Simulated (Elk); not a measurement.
# AlN (F-43m): optical spectra by all-electron TDDFT kernels and BSE, part 2 of 2

Wanted: ε₂ and ε(0) of AlN (F-43m) at five levels, with cost.

Elk 11.2.3 (patched build); PBE with a scissors shift, linear response and BSE, all-electron APW+lo. Known limits of the many-body steps: not at the basis limit; coarse k mesh; bindings not settled in the k mesh.

So far. Step 7 (Bootstrap kernel): ε(0) = 4.97, tallest peak 16.3 at 7.92 eV. Step 8 (Adiabatic LDA kernel): ε(0) = 4.38, tallest peak 11.8 at 8.32 eV.

**10. BSE**

Level of this step: Bethe-Salpeter equation on PBE with a scissors shift, all-electron APW+lo (Elk).

Light makes an electron and a hole together. The Bethe-Salpeter equation adds their screened attraction and their exchange, in a window of bands around the gap.

The input, elk.in:

```
tasks
  185
  186
  187

xctype
  20

rgkmax
  8.5

gmaxvr
  18.0

lmaxapw
  10

lmaxo
  8

nxlo
  2

lorbcnd
  .true.

autolinengy
  .true.

tshift
  .false.

ngridk
  4 4 4

vkloff
  0.05 0.15 0.25

nempty
  10

swidth
  0.00551

scissor
  0.04930

gmaxrf
  2.5

wplot
  290 100 0
  0.0 0.5342

optcomp
  1 1
  2 2
  3 3

nvbse
  3

ncbse
  3

sppath
  './'

avec
  -0.0000000000 4.1271496856 4.1271496856
  4.1271496856 -0.0000000000 4.1271496856
  4.1271496856 4.1271496856 -0.0000000000

atoms
  2
  'Al.in'
  1
  0.0000000000 0.0000000000 0.0000000000
  'N.in'
  1
  0.7500000000 0.7500000000 0.7500000000
```

Started as:

```bash
> OMP_NUM_THREADS=4 elk > log
```

Numbers of over 12 decimals in the logs are rounded to 6 here.

The log of the run:

```text
┌─────────────────────────────────┐
│ Elk code version 11.2.3 started │
└─────────────────────────────────┘

Info(readinput): the functional depends on the density's gradient
 muffin-tin radial points multiplied by    2.00000
 (not where nrmtscf is given)

┌────────────────────┐
│ Current task : 185 │
└────────────────────┘
Info(checkmt): changed muffin-tin radius of species 1 (Al) from   2.2000 to   1.9383
Info(checkmt): changed muffin-tin radius of species 2 (N) from   1.8000 to   1.5859

Info(writehmlbse): setting up BSE Hamiltonian matrix
Info(hmlxbse): 1 of 64 k-points
Info(hmlxbse): 2 of 64 k-points
[... further progress lines ...]

Info(writehmlbse): BSE Hamiltonian matrix written to HMLBSE.OUT

┌────────────────────┐
│ Current task : 186 │
└────────────────────┘
Info(writeevbse): diagonalising the BSE Hamiltonian matrix

Info(writeevbse):
 BSE eigenvectors and eigenvalues written to EVBSE.OUT
 BSE eigenvalues written to EIGVAL_BSE.OUT

┌────────────────────┐
│ Current task : 187 │
└────────────────────┘

Info(dielectric_bse):
 dielectric tensor written to EPSILON_BSE_ij.OUT
 for components
  i = 1, j = 1
  i = 2, j = 2
  i = 3, j = 3

┌──────────────────┐
│ Elk code stopped │
└──────────────────┘
```

Elapsed: 27 s, on 4 threads of Arm Neoverse V1, shared host; peak memory 0.11 GiB; 2 min of CPU time.

ε(0) = 4.80, tallest peak 15.6 at 7.07 eV; lowest state 5.020 eV.

The ε₂, BSE has structure finer than the step of the table below, so its rows give means over 0.5 eV, whole bins alone (the curve runs from 0 to 14.5 eV). Peaks (eV: height): 5.06: 6.72, 5.86: 9.09, 7.07: 15.6, 10.43: 7.09.

Broadening 0.15 eV; scissors 1.34 eV from TB09; shifted mesh; transition window only; mean of xx, yy and zz. Limits: finite bands, cutoff and mesh; coarse k mesh; exciton not shown settled in the k mesh. Table of ε₂, BSE by photon energy; means over each step:

```
photon energy (eV)  ε₂, BSE
               0.5   0.0113
               1.0   0.0236
               1.5   0.0377
               2.0   0.0555
               2.5   0.0796
               3.0    0.116
               3.5    0.178
               4.0    0.314
               4.5    0.858
               5.0     4.76
               5.5     4.03
               6.0     6.81
               6.5     4.94
               7.0     13.9
               7.5     9.00
               8.0     5.69
               8.5     5.50
               9.0     2.91
               9.5     1.32
              10.0     3.17
              10.5     6.24
              11.0     5.25
              11.5     3.88
              12.0     3.29
              12.5     2.16
              13.0     2.37
              13.5     1.69
              14.0     1.68
```

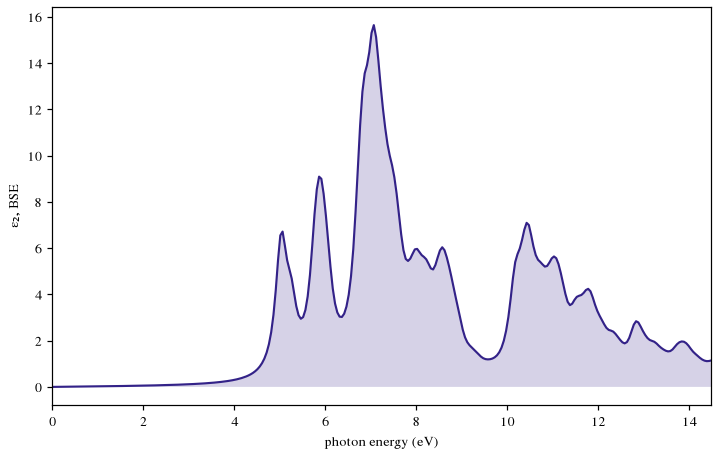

ε₂, BSE, plotted against photon energy.

**11. BSE, triplet (no exchange term)**

elk.in, as its differences from that of step 10:

```diff
@@ -65,2 +65,5 @@
 
+hxbse
+  .false.
+
 sppath
```

Started as:

```bash
> OMP_NUM_THREADS=4 elk > log
```

The log of the run:

```text
┌─────────────────────────────────┐
│ Elk code version 11.2.3 started │
└─────────────────────────────────┘

Info(readinput): the functional depends on the density's gradient
 muffin-tin radial points multiplied by    2.00000
 (not where nrmtscf is given)

┌────────────────────┐
│ Current task : 185 │
└────────────────────┘
Info(checkmt): changed muffin-tin radius of species 1 (Al) from   2.2000 to   1.9383
Info(checkmt): changed muffin-tin radius of species 2 (N) from   1.8000 to   1.5859

Info(writehmlbse): setting up BSE Hamiltonian matrix
Info(hmldbse): 1 of 64 k-points
Info(hmldbse): 2 of 64 k-points
[... further progress lines ...]

Info(writehmlbse): BSE Hamiltonian matrix written to HMLBSE.OUT

┌────────────────────┐
│ Current task : 186 │
└────────────────────┘
Info(writeevbse): diagonalising the BSE Hamiltonian matrix

Info(writeevbse):
 BSE eigenvectors and eigenvalues written to EVBSE.OUT
 BSE eigenvalues written to EIGVAL_BSE.OUT

┌────────────────────┐
│ Current task : 187 │
└────────────────────┘

Info(dielectric_bse):
 dielectric tensor written to EPSILON_BSE_ij.OUT
 for components
  i = 1, j = 1
  i = 2, j = 2
  i = 3, j = 3

┌──────────────────┐
│ Elk code stopped │
└──────────────────┘
```

Wall time 19 s (4 threads); peak memory 0.1 GiB.

The lowest triplet lies at 4.953 eV; without spin-orbit coupling triplets are dark, so no spectrum is read.

**12. BSE, no direct term**

elk.in, as its differences from that of step 11:

```diff
@@ -65,3 +65,3 @@
 
-hxbse
+hdbse
   .false.
```

Started as:

```bash
> OMP_NUM_THREADS=4 elk > log
```

The log of the run:

```text
┌─────────────────────────────────┐
│ Elk code version 11.2.3 started │
└─────────────────────────────────┘

Info(readinput): the functional depends on the density's gradient
 muffin-tin radial points multiplied by    2.00000
 (not where nrmtscf is given)

┌────────────────────┐
│ Current task : 185 │
└────────────────────┘
Info(checkmt): changed muffin-tin radius of species 1 (Al) from   2.2000 to   1.9383
Info(checkmt): changed muffin-tin radius of species 2 (N) from   1.8000 to   1.5859

Info(writehmlbse): setting up BSE Hamiltonian matrix
Info(hmlxbse): 2 of 64 k-points
Info(hmlxbse): 1 of 64 k-points
[... further progress lines ...]

Info(writehmlbse): BSE Hamiltonian matrix written to HMLBSE.OUT

┌────────────────────┐
│ Current task : 186 │
└────────────────────┘
Info(writeevbse): diagonalising the BSE Hamiltonian matrix

Info(writeevbse):
 BSE eigenvectors and eigenvalues written to EVBSE.OUT
 BSE eigenvalues written to EIGVAL_BSE.OUT

┌────────────────────┐
│ Current task : 187 │
└────────────────────┘

Info(dielectric_bse):
 dielectric tensor written to EPSILON_BSE_ij.OUT
 for components
  i = 1, j = 1
  i = 2, j = 2
  i = 3, j = 3

┌──────────────────┐
│ Elk code stopped │
└──────────────────┘
```

The job ended after 9.2 s (4 threads; peak memory 0.11 GiB).

ε(0) = 3.98, tallest peak 11.7 at 8.52 eV; lowest state 5.814 eV.

**13. BSE, fewer transitions**

elk.in, as its differences from that of step 12:

```diff
@@ -60,9 +60,6 @@
 nvbse
-  3
+  2
 
 ncbse
-  3
-
-hdbse
-  .false.
+  2
```

Started as:

```bash
> OMP_NUM_THREADS=4 elk > log
```

The log of the run:

```text
┌─────────────────────────────────┐
│ Elk code version 11.2.3 started │
└─────────────────────────────────┘

Info(readinput): the functional depends on the density's gradient
 muffin-tin radial points multiplied by    2.00000
 (not where nrmtscf is given)

┌────────────────────┐
│ Current task : 185 │
└────────────────────┘
Info(checkmt): changed muffin-tin radius of species 1 (Al) from   2.2000 to   1.9383
Info(checkmt): changed muffin-tin radius of species 2 (N) from   1.8000 to   1.5859

Info(writehmlbse): setting up BSE Hamiltonian matrix
Info(hmlxbse): 1 of 64 k-points
Info(hmlxbse): 2 of 64 k-points
[... further progress lines ...]

Info(writehmlbse): BSE Hamiltonian matrix written to HMLBSE.OUT

┌────────────────────┐
│ Current task : 186 │
└────────────────────┘
Info(writeevbse): diagonalising the BSE Hamiltonian matrix

Info(writeevbse):
 BSE eigenvectors and eigenvalues written to EVBSE.OUT
 BSE eigenvalues written to EIGVAL_BSE.OUT

┌────────────────────┐
│ Current task : 187 │
└────────────────────┘

Info(dielectric_bse):
 dielectric tensor written to EPSILON_BSE_ij.OUT
 for components
  i = 1, j = 1
  i = 2, j = 2
  i = 3, j = 3

┌──────────────────┐
│ Elk code stopped │
└──────────────────┘
```

Wall time 21 s (4 threads); peak memory 0.1 GiB.

ε(0) = 4.17, tallest peak 15.2 at 7.07 eV; lowest state 5.024 eV.

**14. BSE, beyond Tamm-Dancoff**

elk.in, as its differences from that of step 13:

```diff
@@ -60,6 +60,9 @@
 nvbse
-  2
+  3
 
 ncbse
-  2
+  3
+
+bsefull
+  .true.
```

Started as:

```bash
> OMP_NUM_THREADS=4 elk > log
```

The log of the run:

```text
┌─────────────────────────────────┐
│ Elk code version 11.2.3 started │
└─────────────────────────────────┘

Info(readinput): the functional depends on the density's gradient
 muffin-tin radial points multiplied by    2.00000
 (not where nrmtscf is given)

┌────────────────────┐
│ Current task : 185 │
└────────────────────┘
Info(checkmt): changed muffin-tin radius of species 1 (Al) from   2.2000 to   1.9383
Info(checkmt): changed muffin-tin radius of species 2 (N) from   1.8000 to   1.5859

Info(writehmlbse): setting up BSE Hamiltonian matrix
Info(hmlxbse): 1 of 64 k-points
Info(hmlxbse): 2 of 64 k-points
[... further progress lines ...]

Info(writehmlbse): BSE Hamiltonian matrix written to HMLBSE.OUT

┌────────────────────┐
│ Current task : 186 │
└────────────────────┘
Info(writeevbse): diagonalising the BSE Hamiltonian matrix

Info(writeevbse):
 BSE eigenvectors and eigenvalues written to EVBSE.OUT
 BSE eigenvalues written to EIGVAL_BSE.OUT

┌────────────────────┐
│ Current task : 187 │
└────────────────────┘

Info(dielectric_bse):
 dielectric tensor written to EPSILON_BSE_ij.OUT
 for components
  i = 1, j = 1
  i = 2, j = 2
  i = 3, j = 3

┌──────────────────┐
│ Elk code stopped │
└──────────────────┘
```

The job ended after 45 s (4 threads; peak memory 0.13 GiB; 2.8 min of CPU time).

ε(0) = 4.80, tallest peak 15.6 at 7.07 eV; lowest state 5.018 eV.

**15. BSE, no conduction bands**

elk.in, as its differences from that of step 14:

```diff
@@ -63,6 +63,3 @@
 ncbse
-  3
-
-bsefull
-  .true.
+  0
```

Started as:

```bash
> OMP_NUM_THREADS=4 elk > log
```

The log of the run:

```text
┌─────────────────────────────────┐
│ Elk code version 11.2.3 started │
└─────────────────────────────────┘

Info(readinput): the functional depends on the density's gradient
 muffin-tin radial points multiplied by    2.00000
 (not where nrmtscf is given)

┌────────────────────┐
│ Current task : 185 │
└────────────────────┘
Info(checkmt): changed muffin-tin radius of species 1 (Al) from   2.2000 to   1.9383
Info(checkmt): changed muffin-tin radius of species 2 (N) from   1.8000 to   1.5859

Error(genidxbse): invalid number of valence or conduction transition states : 3 0
```

Wall time 0.32 s (4 threads); peak memory 0.07 GiB.

The run stopped with an error after 0.32 s.

The program's words: Error(genidxbse): invalid number of valence or conduction transition states : 3 0

The fault put into this input: no conduction bands.

**16. The spectra together**

All on the shifted 4×4×4 mesh, broadened by 0.15 eV. Times are wall times on 4 threads of Arm Neoverse V1, shared host, good to a factor of about two. BSE times leave out the screening step.

```
                          level  ε(0)  tallest peak (eV)  height  lowest state (eV)  binding (eV)   time
          independent particles  4.53               8.32    12.5                  -             -  1.2 s
          RPA with local fields  4.28               8.32    11.5                  -             -  2.3 s
               bootstrap kernel  4.97               7.92    16.3                  -             -  2.3 s
           adiabatic LDA kernel  4.38               8.32    11.8                  -             -  2.9 s
                            BSE  4.80               7.07    15.6              5.020         0.766   27 s
BSE, triplet (no exchange term)     -                  -       -              4.953         0.833   19 s
            BSE, no direct term  3.98               8.52    11.7              5.814        -0.028  9.2 s
         BSE, fewer transitions  4.17               7.07    15.2              5.024         0.761   21 s
       BSE, beyond Tamm-Dancoff  4.80               7.07    15.6              5.018         0.767   45 s
```

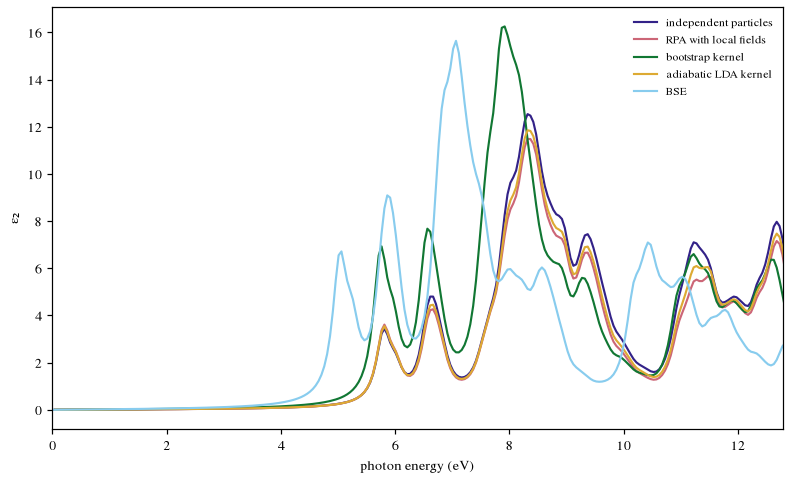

ε₂ at each level.

**17. Outcome**

```json
{"PBE gap": "3.32 eV", "TB09 gap": "4.89 eV (loop not fully converged; the shift rests on it)", "lowest exciton, BSE": "5.02 eV (not settled in the k mesh)", "kernel nearest to BSE": "bootstrap kernel"}
```

Judged by the weight under ε₂ up to 1 eV above the direct gap, bootstrap kernel comes nearest to BSE (63 % of it); the others hold 34 % (independent particles), 33 % (adiabatic LDA kernel) and 33 % (RPA with local fields). BSE puts the lowest exciton at 5.02 eV, 0.77 eV under the least direct gap on this mesh; one mesh cell's Coulomb term is 0.87 eV, so the binding is not shown settled. Local fields lower ε(0) from 4.53 to 4.28. BSE gives 4.80 from its narrow window of bands, against 3.98 without the direct term. No kernel puts its tallest peak under the direct gap; smaller peaks under it are not judged by this test. The variant «triplet (no exchange term)» moves the lowest state by −0.067 eV. The variant «no direct term» moves the lowest state by +0.794 eV. The variant «fewer transitions» moves the lowest state by +0.004 eV. The variant «beyond Tamm-Dancoff» moves the lowest state by −0.001 eV. The mesh is coarse, so peak shapes are jagged and only trends between levels carry over. The shifted mesh breaks the symmetry, so axes that should agree can differ.

[Paths, hosts, dates, memory and timing lines, banners, echoed tables and standing remarks are left out of the program output.]

[Logs are printed without paths, hosts, clocks, repeated set-up lines and the standing remarks that a program may print on its own settings, such as how far it seeks lower states.]

[Runs of the session that timed out or met a known fault of the program may be left out.]

[Hosts, paths, dates, database ids (printed as entryN), source tags and the programs' standing remarks are cut or masked in the printed files.]
